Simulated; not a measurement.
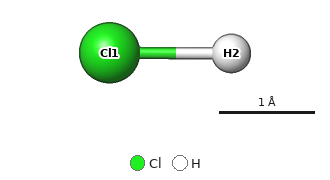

Fig. 1: The input geometry (ball-and-stick view, seen on its broad side; atoms are numbered from 1 in the order of the input).

**Geometry relaxation of HCl**

The run: geometry relaxation of HCl. Method and program: RKS PBE0-D4/def2-TZVP.

Figures and captions count atoms from 1; the log counts them from 0 in places.

## Log
```
Functional definition: PBE0
  name "PBE0"
  cite "Adamo & Barone, J. Chem. Phys. 110, 6158 (1999) doi:10.1063/1.478522"
  cite "Perdew, Burke & Ernzerhof, Phys. Rev. Lett. 77, 3865 (1996) doi:10.1103/PhysRevLett.77.3865"
  parent pbe
  parameter a = 0.25
  parameter kappa = 0.804
  parameter beta = 0.06672455060314922
  exchange = (1 - a)*pbe_x(kappa = kappa, mu = beta*pi^2/3) + a*exact_x
  correlation = pbe_c(beta = beta)
312 factors; their error is unknown
mean field evaluation 1: about -12535.0596 eV, gradient 9.4e0 eV
mean field evaluation 2: about -12535.1410 eV, gradient 8.7e0 eV
mean field evaluation 4: about -12535.2776 eV, gradient 2.2e-1 eV
mean field evaluation 8: about -12535.3162 eV, gradient 5.7e-4 eV
mean field -12535.31621640 eV, -460.6643742101 hartree, gradient 4.2e-5 eV, S^2 0.000000; 0 other end points of the search recorded, 0 dependent functions left out
the calculation of the forces begins
reference -12535.31623176 eV, -460.6643747747 hartree; 9, 9 occupied and 34, 34 virtual orbitals, 312 factors
relax step   1: F+E_penalty+E_count = -12535.32079736 eV  Δ(F+E_penalty+E_count) = +0.000e0 eV  max|allowed force component| = 1.182e-1 eV/Å  Δτ_max = 0.0000 Å  (21 SCF iters, accepted)
these checks for a lower state are left out or cut short: starts, cluster_reference, orbital_swaps, neighbouring_geometries, increment
312 factors; their error is unknown
mean field evaluation 16: about -12535.3164 eV, gradient 1.4e-4 eV
mean field -12535.31641779 eV, -460.6643816112 hartree, gradient 6.6e-6 eV, S^2 0.000000; 0 other end points of the search recorded, 0 dependent functions left out
the calculation of the forces begins
reference -12535.31643315 eV, -460.6643821754 hartree; 9, 9 occupied and 34, 34 virtual orbitals, 312 factors
relax step   2: F+E_penalty+E_count = -12535.32099694 eV  Δ(F+E_penalty+E_count) = -1.996e-4 eV  max|allowed force component| = 4.818e-2 eV/Å  Δτ_max = 0.0011 Å  (18 SCF iters, accepted)
these checks for a lower state are left out or cut short: starts, cluster_reference, orbital_swaps, neighbouring_geometries, increment
312 factors; their error is unknown
mean field -12535.31645841 eV, -460.6643831040 hartree, gradient 6.3e-6 eV, S^2 0.000000; 0 other end points of the search recorded, 0 dependent functions left out
the calculation of the forces begins
reference -12535.31647376 eV, -460.6643836679 hartree; 9, 9 occupied and 34, 34 virtual orbitals, 312 factors
relax step   3: F+E_penalty+E_count = -12535.32103631 eV  Δ(F+E_penalty+E_count) = -3.937e-5 eV  max|allowed force component| = 3.046e-4 eV/Å  Δτ_max = 0.0008 Å  (19 SCF iters, accepted)
312 factors; their error is unknown
mean field evaluation 32: about -12535.2778 eV, gradient 2.2e-1 eV
```

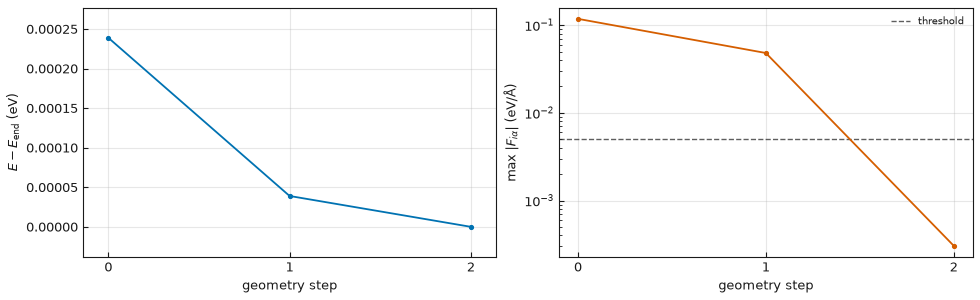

Fig. 2: Progress of the relaxation, step by step (the first geometry is step 0 here and step 1 in the log). The atoms keep their places after the best rigid fit (all moves are under 0.005 Å). The energy falls by next to nothing (0.0 eV) in 2 geometry steps. Largest force component: 0.12 eV/Å at the start, 0.0003 eV/Å at the end.

```
mean field -12535.31645841 eV, -460.6643831040 hartree, gradient 6.3e-6 eV, S^2 0.000000; 1 other end points of the search recorded, 0 dependent functions left out
the calculation of the forces begins
reference -12535.31647376 eV, -460.6643836679 hartree; 9, 9 occupied and 34, 34 virtual orbitals, 312 factors
Total energy: -12535.32105166 eV, -460.6645519026 hartree
Atom 0 at     1.299435    -1.710643     2.199884 Å, force     0.000001    -0.000305     0.000092 eV/Å
Atom 1 at     1.295585    -0.486814     1.828795 Å, force    -0.000001     0.000305    -0.000092 eV/Å
Dipole moment:    -0.000791     0.251312    -0.076203 e Å
```

## Trajectory as extended XYZ (Å, eV, eV/Å), 3 frames, from step=1 to step=3
```
2
Properties=species:S:1:pos:R:3:forces:R:3 step=1 energy=-12535.32080
Cl    1.2994   -1.7125    2.2004   -0.0004   0.1182  -0.0358
H     1.2956   -0.4850    1.8282    0.0004  -0.1182   0.0358
2
Properties=species:S:1:pos:R:3:forces:R:3 step=2 energy=-12535.32100
Cl    1.2994   -1.7114    2.2001   -0.0002   0.0482  -0.0146
H     1.2956   -0.4861    1.8286    0.0002  -0.0482   0.0146
2
Properties=species:S:1:pos:R:3:forces:R:3 step=3 energy=-12535.32104
Cl    1.2994   -1.7106    2.1999    0.0000  -0.0003   0.0001
H     1.2956   -0.4868    1.8288    0.0000   0.0003  -0.0001
```

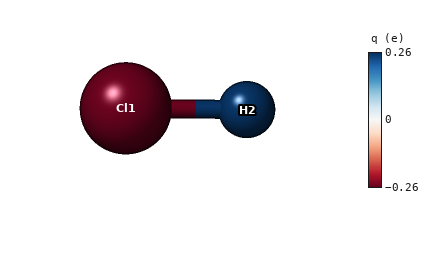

Fig. 3: Mulliken charges, as the colour of each atom (ball-and-stick view, seen at a tilt; atoms are numbered from 1 in the order of the input; Mulliken charges depend strongly on the basis). By element: Cl −0.25 and H +0.25 e.

This output came from the following input.

## Input
```yaml
crystal:
  periodic: [false, false, false]
  atoms:
    - {symbol: Cl, position_ang: [1.299441, -1.712493, 2.200445]}
    - {symbol: H, position_ang: [1.295579, -0.484964, 1.828234]}
basis:
  gaussian: {orbitals: def2-TZVP}
hamiltonian: {xc: pbe0, dispersion: d4}
relax: {f_tol: 0.005, max_steps: 200}
```

Run as:
```bash
dft run in.yaml --threads 8 --pin off --events-out ev --progress --plain --max-ram 19148MiB
```

## Results in brief

| quantity | value |
| --- | --- |
| outcome | converged |
| total energy | −12535.3211 eV |
| mean-field energy | −12535.3165 eV |
| dispersion energy | −0.0046 eV |
| SCF solution under orbital rotations | stable |
| largest force (length of the vector) at the end | under 0.001 eV/Å |
| dipole moment | 1.26 D |
| hardware | 8 threads of Arm Neoverse V2, 23 GiB of memory available, shared host |
| peak memory | 0.53 GiB |

Run time: the PBE0-D4/def2-TZVP relaxation behind this (2 atoms in its input) took 0.35 s (wall time) on 8 threads of Arm Neoverse V2. The machine was shared with other jobs. The program was a development build.
